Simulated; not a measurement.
# NaNiO₂: which moments are parallel?

NaNiO₂, trigonal, space group R3̄m (No. 166). Collinear spins, PBEsol+U. Red arrows stand for moments up, blue ones for moments down; the arrows' direction in space is only a way to draw them. Other atoms are drawn small. Thin lines mark a cell that repeats in the calculation.

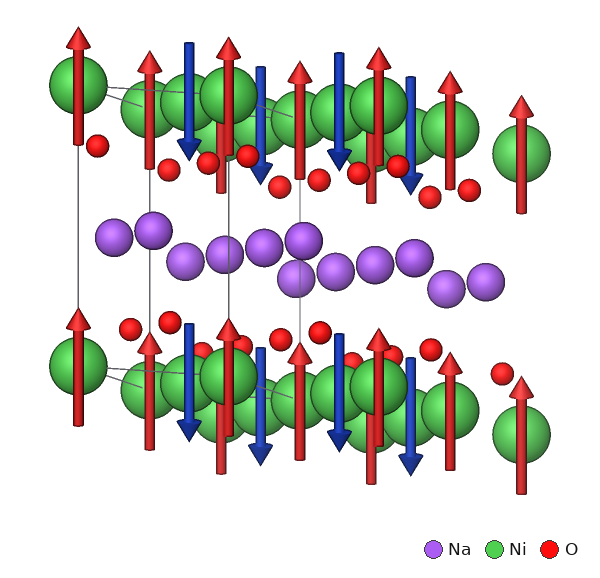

The Ni atoms carry 1.24 μB each, as the program attributes them to the atoms. Counted once each, as many moments point up as down, so the order is antiferromagnetic; the picture shows some atoms more than once. Seen from any one Ni atom, of the 6 Ni at 2.95 Å, 2 are parallel and 4 antiparallel; of the 6 Ni at 5.10 Å, 2 are parallel and 4 antiparallel; of the 6 Ni at 5.45 Å, 2 are parallel and 4 antiparallel. Whether this order is the lowest in energy takes runs of other orders to tell.

Measured cost: 28 s on 4 threads of Arm Neoverse N1, shared host (SCF, PBEsol+U, spin-polarised, NaNiO2, 8 atoms, k-mesh 10×5×10, cutoff 420 eV).
